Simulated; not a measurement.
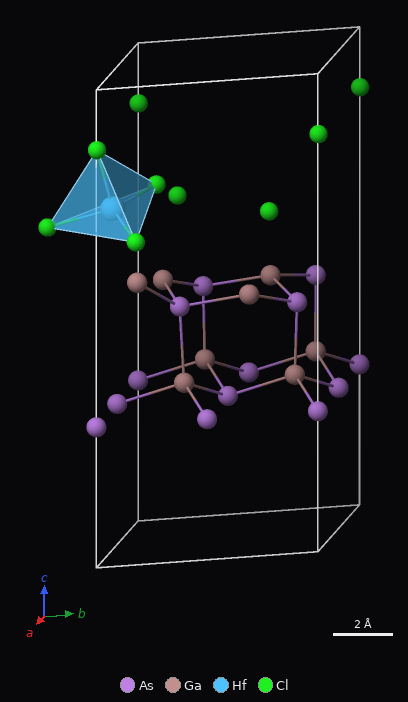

**Figure 1.** The input geometry (polyhedral view of the cell of the calculation, with the vacuum cut short, seen slightly off an axis; polyhedra are completed across the faces of the cell). An atom can appear more than once, as a periodic image.

## Run report: HfGa8As8Cl4, single-point calculation (part 1 of 2)

- system: HfGa8As8Cl4 (slab, 21 atoms in the cell)
- method: DFT PBE+D3(BJ), scalar-relativistic, plane waves, PAW, no spin polarisation

The structure derives from an entry of the Crystallography Open Database. It belongs to a series of runs on one base structure; here: the whole at its places in the relaxed adsorbed structure. Figures and captions count atoms from 1; the log counts them from 0 in places.

### The program's output
```
Engine: dft, x86_64-unknown-linux-gnu
Pseudopotentials: kind: paw
Pseudopotential: As, paw, valence charge 15, recommended cutoff 420 eV (normal), As.paw
Pseudopotential: Ga, paw, valence charge 13, recommended cutoff 420 eV (normal), Ga.paw
Pseudopotential: Hf, paw, valence charge 26, recommended cutoff 420 eV (normal), Hf.paw
Pseudopotential: Cl, paw, valence charge 7, recommended cutoff 420 eV (normal), Cl.paw
Functional definition: PBE
  parameter kappa = 0.804
  parameter beta = 0.06672455060314922
  exchange = pbe_x(kappa = kappa, mu = beta*pi^2/3)
  correlation = pbe_c(beta = beta)
Crystal: 21 atoms, lattice volume = 1413.435 Å³
Basis set: ecut = 420 eV, 27751 PW (Γ), exchange–correlation on 108×108×360 points (8 copies of the dense FFT grid, shifted against one another)
Bands: 167, of which v1, the nominal top of the filled ones, is band 139 counted from 1 (138 counted from 0)
Symmetry: 1 space group operations
Space group: P1 (ITA 1), of the structure as read, at distance tolerance 1.1e-4 Å
k-points: 4
Non-local potential: As, projectors of the file, l = 0: 2, l = 1: 2, l = 2: 3, l = 3: 1
Non-local potential: Ga, projectors of the file, l = 0: 2, l = 1: 2, l = 2: 3, l = 3: 1
Non-local potential: Hf, projectors of the file, l = 0: 3, l = 1: 2, l = 2: 2, l = 3: 3
Non-local potential: Cl, projectors of the file, l = 0: 2, l = 1: 2, l = 2: 2
PAW form: soft (Blöchl's): semilocal exchange-correlation on the pseudo side does not see the compensation charge
PAW one-centre angular grid: As, 590 points (default); XC on 64 Gauss nodes
PAW one-centre angular grid: Ga, 590 points (default); XC on 64 Gauss nodes
PAW one-centre angular grid: Hf, 590 points (default); XC on 64 Gauss nodes
PAW one-centre angular grid: Cl, 110 points (default); XC on 64 Gauss nodes
Initial density: superposition of atomic densities (neutral atoms: chi_scale 0, normalization atom), corrected by the library's trained network
Initial wavefunctions: pseudopotential atomic-orbital guess
Functional: x = pbe(κ = 0.804, μ = 0.2195149727645171), c = pbe(β = 0.06672455060314922)
SCF iter   1: F=—  HF=-89165.022372 eV  |F-HF|=—  |Δ(HF+E_count)|=         —  Δρ=1.99e-3  dr2=1.45e-1  ethr=1.77e-3  p=0.036 e·Å  D=4.55e-3 V/Å  ΔV_dip=-0.12 eV  dr2_dipole=1.76e-2  V_vac-E_F(+/−)=5.39/5.51 eV  ⟨swp⟩=6.0  Hψ=2650  notcnv=0  defer=48
efield: sawtooth ramp at fractional position 0.9861 (placed from the atoms, in the widest stretch of the axis that holds none; the zero of the levels goes with the place), width 0.0400; the density the first Hamiltonian is built on has a dipole p = 0.036 e·Å; the dipole correction subtracts the counter field D = 4.55e-3 V/Å, which shifts the + side's vacuum level by -0.12 eV against the − side's; the planar-averaged density in the ramp window peaks in size at 2.4e-5 e/Å³
preconditioner: auto → LDOS  [metal: Δε(μ)=0.047 eV  Ē_g=13.378 eV  σ=0.050 eV  W_gap=0.44  n_scr=226 (ndim 8)  ℏωp=13.6 eV  f_vac=0.611  D(μ)=18.78/eV (n_scr^D=78)  β→1.0]
SCF iter   2: F=—  HF=-89165.022894 eV  |F-HF|=—  |Δ(HF+E_count)|=   5.22e-4  Δρ=1.35e-3  dr2=1.26e-1  ethr=5.20e-5  p=0.087 e·Å  D=1.11e-2 V/Å  ΔV_dip=-0.28 eV  dr2_dipole=2.94e-2  V_vac-E_F(+/−)=5.31/5.59 eV  ⟨swp⟩=2.0  Hψ=1062  notcnv=0  defer=79
SCF iter   3: F=—  HF=-89165.015372 eV  |F-HF|=—  |Δ(HF+E_count)|=   7.52e-3  Δρ=9.67e-4  dr2=6.98e-2  ethr=4.52e-5  p=0.088 e·Å  D=1.13e-2 V/Å  ΔV_dip=-0.29 eV  dr2_dipole=1.67e-2  V_vac-E_F(+/−)=5.31/5.59 eV  ⟨swp⟩=2.0  Hψ=761  notcnv=0  defer=79
SCF iter   4: F=—  HF=-89165.015276 eV  |F-HF|=—  |Δ(HF+E_count)|=   9.63e-5  Δρ=8.62e-4  dr2=5.00e-2  ethr=2.51e-5  p=0.105 e·Å  D=1.34e-2 V/Å  ΔV_dip=-0.34 eV  dr2_dipole=1.06e-2  V_vac-E_F(+/−)=5.28/5.62 eV  ⟨swp⟩=2.0  Hψ=916  notcnv=0  defer=79
SCF iter   5: F=—  HF=-89165.009506 eV  |F-HF|=—  |Δ(HF+E_count)|=   5.77e-3  Δρ=5.88e-4  dr2=2.67e-2  ethr=1.80e-5  p=0.129 e·Å  D=1.65e-2 V/Å  ΔV_dip=-0.42 eV  dr2_dipole=4.11e-3  V_vac-E_F(+/−)=5.24/5.65 eV  ⟨swp⟩=2.0  Hψ=1007  notcnv=0  defer=79
SCF iter   6: F=—  HF=-89165.007709 eV  |F-HF|=—  |Δ(HF+E_count)|=   1.80e-3  Δρ=4.22e-4  dr2=1.16e-2  ethr=9.60e-6  p=0.137 e·Å  D=1.76e-2 V/Å  ΔV_dip=-0.45 eV  dr2_dipole=9.42e-4  V_vac-E_F(+/−)=5.22/5.67 eV  ⟨swp⟩=2.0  Hψ=975  notcnv=0  defer=79
SCF iter   7: F=—  HF=-89165.007119 eV  |F-HF|=—  |Δ(HF+E_count)|=   5.91e-4  Δρ=2.95e-4  dr2=4.74e-3  ethr=4.16e-6  p=0.140 e·Å  D=1.79e-2 V/Å  ΔV_dip=-0.45 eV  dr2_dipole=1.03e-4  V_vac-E_F(+/−)=5.21/5.67 eV  ⟨swp⟩=2.0  Hψ=842  notcnv=0  defer=79
SCF iter   8: F=—  HF=-89165.006448 eV  |F-HF|=—  |Δ(HF+E_count)|=   6.71e-4  Δρ=1.86e-4  dr2=1.10e-3  ethr=1.70e-6  p=0.140 e·Å  D=1.79e-2 V/Å  ΔV_dip=-0.45 eV  dr2_dipole=9.84e-6  V_vac-E_F(+/−)=5.22/5.67 eV  ⟨swp⟩=2.0  Hψ=895  notcnv=0  defer=79
SCF iter   9: F=—  HF=-89165.006383 eV  |F-HF|=—  |Δ(HF+E_count)|=   6.47e-5  Δρ=9.59e-5  dr2=3.63e-4  ethr=3.95e-7  p=0.139 e·Å  D=1.77e-2 V/Å  ΔV_dip=-0.45 eV  dr2_dipole=6.07e-6  V_vac-E_F(+/−)=5.22/5.67 eV  ⟨swp⟩=2.0  Hψ=895  notcnv=0  defer=79
SCF iter  10: F=—  HF=-89165.006340 eV  |F-HF|=—  |Δ(HF+E_count)|=   4.28e-5  Δρ=5.41e-5  dr2=1.09e-4  ethr=1.31e-7  p=0.138 e·Å  D=1.77e-2 V/Å  ΔV_dip=-0.45 eV  dr2_dipole=2.33e-5  V_vac-E_F(+/−)=5.22/5.67 eV  ⟨swp⟩=2.0  Hψ=895  notcnv=0  defer=79
SCF iter  11: F=—  HF=-89165.006347 eV  |F-HF|=—  |Δ(HF+E_count)|=   6.52e-6  Δρ=3.54e-5  dr2=5.24e-5  ethr=3.91e-8  p=0.137 e·Å  D=1.75e-2 V/Å  ΔV_dip=-0.44 eV  dr2_dipole=9.46e-6  V_vac-E_F(+/−)=5.22/5.67 eV  ⟨swp⟩=2.0  Hψ=976  notcnv=0  defer=79
SCF iter  12: F=—  HF=-89165.006528 eV  |F-HF|=—  |Δ(HF+E_count)|=   1.81e-4  Δρ=2.12e-5  dr2=1.90e-5  ethr=1.88e-8  p=0.136 e·Å  D=1.74e-2 V/Å  ΔV_dip=-0.44 eV  dr2_dipole=4.55e-6  V_vac-E_F(+/−)=5.23/5.67 eV  ⟨swp⟩=2.0  Hψ=974  notcnv=0  defer=79
SCF iter  13: F=—  HF=-89165.006527 eV  |F-HF|=—  |Δ(HF+E_count)|=   7.92e-7  Δρ=1.22e-5  dr2=5.85e-6  ethr=6.83e-9  p=0.135 e·Å  D=1.73e-2 V/Å  ΔV_dip=-0.44 eV  dr2_dipole=1.03e-6  V_vac-E_F(+/−)=5.23/5.67 eV  ⟨swp⟩=2.0  Hψ=979  notcnv=0  defer=79
SCF iter  14: F=—  HF=-89165.006527 eV  |F-HF|=—  |Δ(HF+E_count)|=   3.34e-8  Δρ=8.33e-6  dr2=2.26e-6  ethr=2.10e-9  p=0.135 e·Å  D=1.73e-2 V/Å  ΔV_dip=-0.44 eV  dr2_dipole=5.22e-7  V_vac-E_F(+/−)=5.23/5.67 eV  ⟨swp⟩=2.0  Hψ=1147  notcnv=0  defer=79
SCF iter  15: F=—  HF=-89165.006528 eV  |F-HF|=—  |Δ(HF+E_count)|=   4.98e-7  Δρ=5.80e-6  dr2=1.37e-6  ethr=8.12e-10  p=0.135 e·Å  D=1.72e-2 V/Å  ΔV_dip=-0.44 eV  dr2_dipole=2.76e-7  V_vac-E_F(+/−)=5.23/5.67 eV  ⟨swp⟩=2.0  Hψ=1147  notcnv=0  defer=79
SCF iter  16: F=—  HF=-89165.006528 eV  |F-HF|=—  |Δ(HF+E_count)|=   1.70e-7  Δρ=4.23e-6  dr2=6.80e-7  ethr=4.94e-10  p=0.135 e·Å  D=1.72e-2 V/Å  ΔV_dip=-0.44 eV  dr2_dipole=1.54e-7  V_vac-E_F(+/−)=5.23/5.67 eV  ⟨swp⟩=2.0  Hψ=786  notcnv=0  defer=79
SCF iter  17: F=—  HF=-89165.006529 eV  |F-HF|=—  |Δ(HF+E_count)|=   4.41e-7  Δρ=3.20e-6  dr2=3.64e-7  ethr=2.45e-10  p=0.135 e·Å  D=1.72e-2 V/Å  ΔV_dip=-0.44 eV  dr2_dipole=4.95e-8  V_vac-E_F(+/−)=5.23/5.67 eV  ⟨swp⟩=2.0  Hψ=981  notcnv=0  defer=79
SCF iter  18: F=—  HF=-89165.006529 eV  |F-HF|=—  |Δ(HF+E_count)|=   9.14e-8  Δρ=2.07e-6  dr2=1.21e-7  ethr=1.31e-10  p=0.135 e·Å  D=1.72e-2 V/Å  ΔV_dip=-0.44 eV  dr2_dipole=1.21e-8  V_vac-E_F(+/−)=5.23/5.67 eV  ⟨swp⟩=2.0  Hψ=981  notcnv=0  defer=79
SCF iter  19: F=-89165.006529 eV  HF=-89165.006529 eV  |F-HF|=1.78e-7  |Δ(HF+E_count)|=   1.39e-7  Δρ=1.49e-6  dr2=6.43e-8  ethr=3.60e-11  p=0.135 e·Å  D=1.72e-2 V/Å  ΔV_dip=-0.44 eV  dr2_dipole=3.12e-9  V_vac-E_F(+/−)=5.23/5.67 eV  ⟨swp⟩=16.2  Hψ=3166  notcnv=0
SCF 1 converged in 19 iterations: F = -89165.006529 eV  dr2 = 6.43e-8
  greatest PAW one-centre occupation: 0.999 electrons in one spin orbital (limit 2), on the As atom at site 1 (counted from 0), in its partial waves of l = 2
```

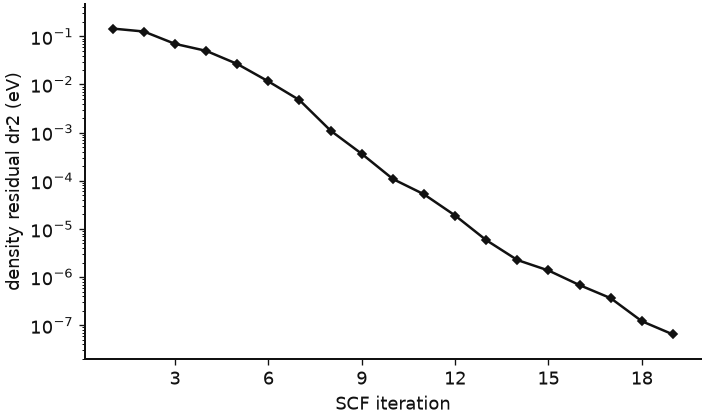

**Figure 2.** Convergence of the self-consistent field: density residual dr2 against the SCF iteration. The residual falls at every step.

```
SCF converged after 19 iterations
Free energy (F): -89165.006529 eV
Harris-Foulkes:  -89165.006529 eV  (|F-HF|=1.78e-7)
Internal energy: -89164.979698 eV  (E = F + TS)
E sigma→0 (E₀):  -89164.993114 eV
Entropy (-TS):   -0.026831 eV (-1.278 meV/atom)
Fermi energy:    -0.850178 eV
Dipole field:    D = 0.017194 V/Å  (p = 0.134303 e·Å, saw-weighted, corrected)
Work function:   Φ+ = 5.2321 eV   Φ− = 5.6676 eV
Levels:          The Fermi level and band energies are counted from a zero that moves with the ramp; work functions are not
--- Per-component energies (eV) ---
  E_band       = -5246.080411
  E_kinetic    = 2801.636253
  E_local      = -257811.607032  (includes V_loc(G=0)·N_el)
  E_nonlocal   = -3103.735068
  E_hartree    = 127339.526362
  E_xc         = -1906.154388
  E_vxc        = -1838.991935  (∫ρ·V_xc dr)
  E_paw        = -40146.807452  (= ΣΔE_a)
  E_vpaw       = 19.511156  (= ΣTr[D̂ρ^β])
  E_aug_tail   = -0.000531  (compensation charges beyond the density's cutoff)
  E_efield     = 0.001155  (sawtooth field / dipole correction)
  E_vefield    = 8.025387  (∫n·V_field dr)
  E_ewald      = 83666.390221
  E_disp       = -4.229218  (pairwise vdW)
  E_smearing   = -0.026831  (= −TS)
  E_closure    = -0.000000  (closes the sum)
  Σ components = -89165.006529   (vs F -89165.006529, Δ=0.00e0)
--- Forces (eV/Å), atoms counted from 1 ---
  atom   1  As    -0.06667862    -0.00905173    -0.33951335
  atom   2  As     0.05126099    -0.03078885    -0.17992149
  atom   3  As     0.06182393    -0.03684733    -0.35548162
  atom   4  As    -0.02420089     0.06270253    -0.33690353
  atom   5  Ga     0.00365410    -0.00100028     0.38246084
  atom   6  Ga    -0.08333440    -0.02272168     0.17842135
  atom   7  Ga    -0.02253800     0.08446077     0.17938946
  atom   8  Ga     0.07995116    -0.04807610     0.47390694
  atom   9  As    -0.00228041     0.00380483     0.00028778
  atom  10  As     0.00038427    -0.00112094     0.00244104
  atom  11  As    -0.00434146     0.00354015     0.00634613
  atom  12  As    -0.00244472    -0.00129723     0.00265761
  atom  13  Ga     0.01260027    -0.00717275    -0.00168691
  atom  14  Ga     0.00193441     0.00077402    -0.01149495
  atom  15  Ga     0.00202494    -0.00270765    -0.01073093
  atom  16  Ga    -0.00462403     0.00368957    -0.00384822
  atom  17  Hf     0.01647407    -0.00272661    -0.00639317
  atom  18  Cl    -0.00469368     0.00135155     0.00662349
  atom  19  Cl     0.00032340    -0.00104468     0.00127924
  atom  20  Cl    -0.00656375     0.00173524     0.00678272
  atom  21  Cl    -0.00871803     0.00248869     0.00530572
  max |Σ_I F_I| component: 7.19e-5 eV/Å
--- Band table (eV) ---
  k-point 0: bands = ["-64.4596", "-36.1100", "-36.1075", "-36.0991", "-36.0955", "-36.0928", "-36.0916", "-36.0912", "-36.0819", "-36.0797", "-36.0785", "-36.0764", "-36.0640", "-36.0639", "-36.0579", "-36.0568", "-36.0555", "-36.0516", "-36.0494", "-36.0465", "-36.0444", "-35.5359", "-35.5355", "-35.4949", "-35.4926", "-35.4821", "-35.4808", "-35.4801", "-35.4534", "-35.4526", "-35.4506", "-35.4496", "-35.4264", "-35.4249", "-35.4096", "-35.3970", "-35.3953", "-35.3938", "-35.3921", "-35.3794",
      "-35.3761", "-33.2232", "-33.1593", "-33.0637", "-17.1013", "-16.8919", "-16.4917", "-16.2606", "-16.0502", "-16.0152", "-16.0124", "-16.0054", "-15.9676", "-15.9675", "-15.9563", "-15.9488", "-15.9433", "-15.9185", "-15.8981", "-15.8916", "-15.8782", "-15.8759", "-15.8440", "-15.3240", "-15.3080", "-15.3053", "-15.3011", "-15.2964", "-15.2909", "-15.2531", "-15.2502", "-15.2416", "-15.2334", "-15.2306", "-15.2298", "-15.2286", "-15.2248", "-15.2243", "-15.2149", "-15.2127",
      "-15.1872", "-15.1828", "-15.1818", "-15.1742", "-15.1728", "-15.1563", "-15.1471", "-15.1468", "-14.4121", "-14.4007", "-14.3937", "-14.3872", "-14.3769", "-14.3503", "-14.3329", "-12.9055", "-11.8234", "-11.5081", "-11.4637", "-11.4096", "-10.5414", "-10.5014", "-10.4835", "-7.5554", "-7.5331", "-7.3680", "-6.8204", "-6.7824", "-6.7554", "-6.4980", "-6.0289", "-5.8066", "-5.4904", "-5.3922", "-5.3506", "-5.1434", "-5.0911", "-4.9517", "-4.6745", "-4.4218",
      "-4.1214", "-3.9647", "-3.2192", "-3.1976", "-3.1829", "-3.0527", "-2.9813", "-2.9142", "-2.6769", "-2.0704", "-2.0654", "-2.0385", "-1.7932", "-1.6992", "-1.6406", "-1.4980", "-1.4680", "-0.8301", "-0.7265", "-0.7153", "-0.0222", "0.4039", "0.4931", "0.5478", "0.7341", "0.7512", "1.0063", "1.1121", "1.2593", "1.3804", "1.4137", "1.6511", "1.6796", "1.7483", "2.0247", "2.4811", "2.7025", "2.8810", "3.1183", "3.4437",
      "3.5479", "3.5554", "4.0920", "4.1120", "4.1752", "4.4666", "4.5899"]
```

Cost: the PBE+D3(BJ) single point behind this (21 atoms in its input) took 27 s of wall time on 4 threads of Intel Xeon Platinum 8375C (Ice Lake), with a peak memory of 4.5 GiB. Command: `dft run input.yaml --threads 4 --pin off --max-ram 10240MiB --backend cpu --events-out ev --progress --plain --runs-dir out`. The host was shared, so the time is rough. The program was a development build.
